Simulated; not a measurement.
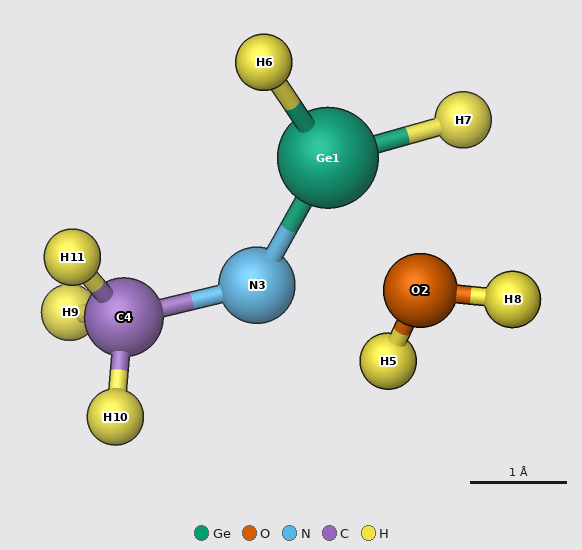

The structure as given in the input (ball-and-stick view, seen at a tilt; atoms are numbered from 1 in the order of the input). Sticks mark near contacts.

**CH₇GeNO: single-point calculation**

The run: single-point calculation of CH₇GeNO. Method and program: RKS PBE0-D4/def2-TZVPP.

The geometry is the product side of a reaction. The reaction was set up to form O2–H5 and to break Ge1–O2 and N3–H5 (atoms counted from 1 in the order of the input); sticks are drawn by distance alone. The geometry comes from this level: PBE0-D4/def2-TZVP.

Input:
```yaml
crystal:
  periodic: [false, false, false]
  atoms:
    - {symbol: Ge, position_ang: [-0.142238, 1.148191, 0.450943]}
    - {symbol: O, position_ang: [2.142493, 0.308902, 0.303727]}
    - {symbol: N, position_ang: [-0.718063, 0.088915, -0.758648]}
    - {symbol: C, position_ang: [-1.357353, -1.163242, -0.421539]}
    - {symbol: H, position_ang: [1.803123, -0.190183, -0.454234]}
    - {symbol: H, position_ang: [-0.247791, 0.955504, 1.979254]}
    - {symbol: H, position_ang: [0.348359, 2.530542, 0.016297]}
    - {symbol: H, position_ang: [2.810699, 0.907400, -0.046935]}
    - {symbol: H, position_ang: [-2.382996, -1.179553, -0.812159]}
    - {symbol: H, position_ang: [-0.836927, -1.999206, -0.907900]}
    - {symbol: H, position_ang: [-1.419207, -1.407069, 0.651096]}
basis:
  gaussian: {orbitals: def2-TZVPP}
hamiltonian: {xc: pbe0, dispersion: d4}
output: {orbitals: {seedname: orbitals}}
```

Run on 8 threads of Arm Neoverse V1, 23 GiB of memory available, shared host.

Command:
```bash
dft run in.yaml --threads 8 --pin off --events-out ev --progress --plain --max-ram 19148MiB
```

The program's output:
```
Functional definition: PBE0
  name "PBE0"
  cite "Adamo & Barone, J. Chem. Phys. 110, 6158 (1999) doi:10.1063/1.478522"
  cite "Perdew, Burke & Ernzerhof, Phys. Rev. Lett. 77, 3865 (1996) doi:10.1103/PhysRevLett.77.3865"
  parent pbe
  parameter a = 0.25
  parameter kappa = 0.804
  parameter beta = 0.06672455060314922
  exchange = (1 - a)*pbe_x(kappa = kappa, mu = beta*pi^2/3) + a*exact_x
  correlation = pbe_c(beta = beta)
1300 factors; their error is unknown
mean field evaluation 1: about -61180.0555 eV, gradient 8.4e1 eV
mean field evaluation 2: about -61098.0344 eV, gradient 1.8e2 eV
mean field evaluation 4: about -61193.3857 eV, gradient 1.9e1 eV
mean field evaluation 8: about -61193.9727 eV, gradient 1.1e-1 eV
mean field evaluation 16: about -61194.2440 eV, gradient 4.8e-4 eV
mean field -61194.24395005 eV, -2248.8469862159 hartree, gradient 2.7e-5 eV, S^2 0.000000; 0 other end points of the search recorded, 0 dependent functions left out
reference -61194.24398276 eV, -2248.8469874180 hartree; 30, 30 occupied and 209, 209 virtual orbitals, 1300 factors
Total energy: -61194.40869226 eV, -2248.8530403806 hartree
```

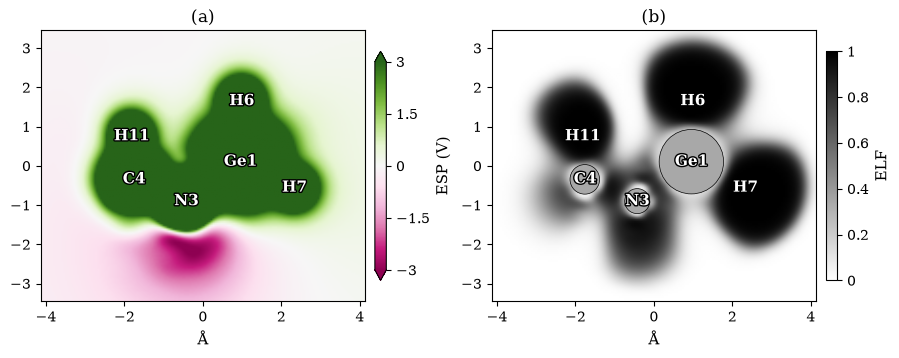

(a) molecular electrostatic potential; (b) electron localisation function on the plane of atoms Ge1, N3 and C4. Grey discs, where drawn, cover atomic cores. Atoms in the plane: Ge, N, C and H. Ge–N (1.71 Å): the ELF peaks at about 0.80 in the valence shell of N, 0.6 Å from its nucleus, and is about 0.40 at the midpoint. C–H (1.10 Å): the ELF climbs to about 1 towards the hydrogen, as it does in any bond to H (a covalent bond by its length). Ge–H (1.53 Å): the ELF climbs to about 1 towards the hydrogen.

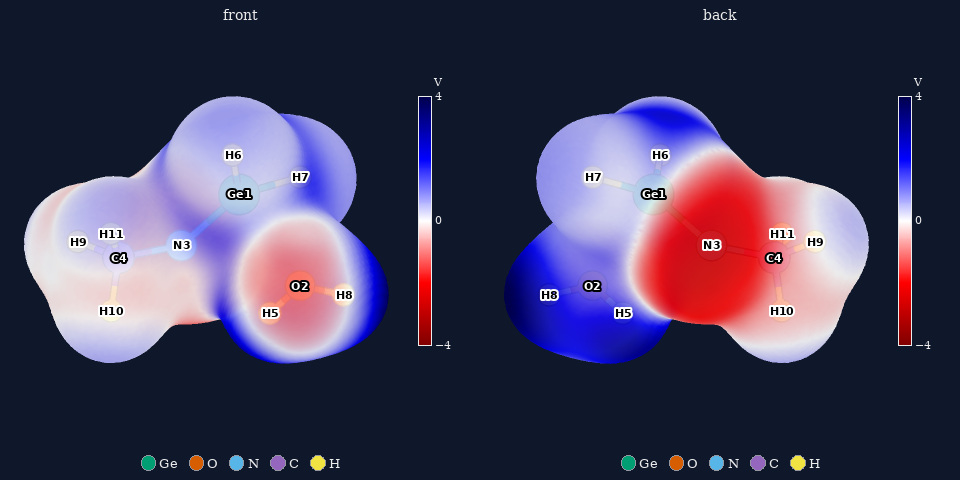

The electrostatic potential painted on the density surface at 0.004 e/bohr³, seen face on and from behind; red is negative and blue positive.

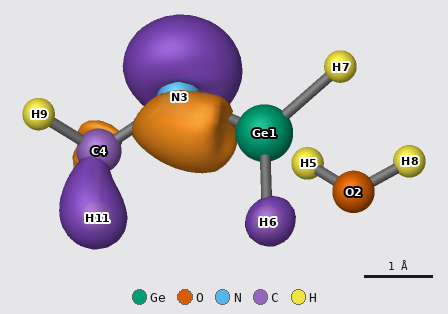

One frontier orbital at ±0.2 Å⁻³ᐟ² (orange and purple are the two phases), seen from the side. The HOMO−1, at −6.40 eV.

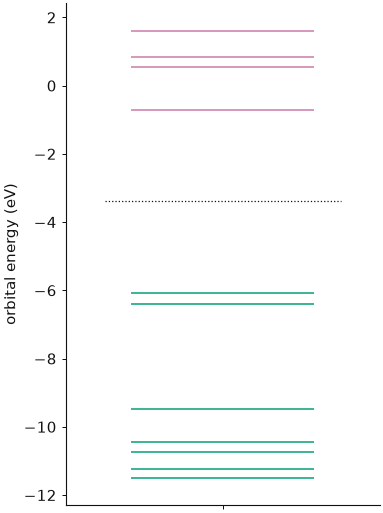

Orbital energies near the frontier; the dotted line parts filled from empty levels, and levels within 0.02 eV of each other stand side by side. Highest filled −6.07 eV, lowest empty −0.70 eV, 5.37 eV apart.

Key numbers:

```csv
quantity,value
outcome,converged
total energy,−61194.4087 eV
mean-field energy,−61194.2440 eV
dispersion energy,−0.1647 eV
SCF solution under orbital rotations,stable
HOMO,−6.07 eV
LUMO,−0.70 eV
wall time,1.9 s (CPU time 13 s)
peak memory,0.59 GiB
```
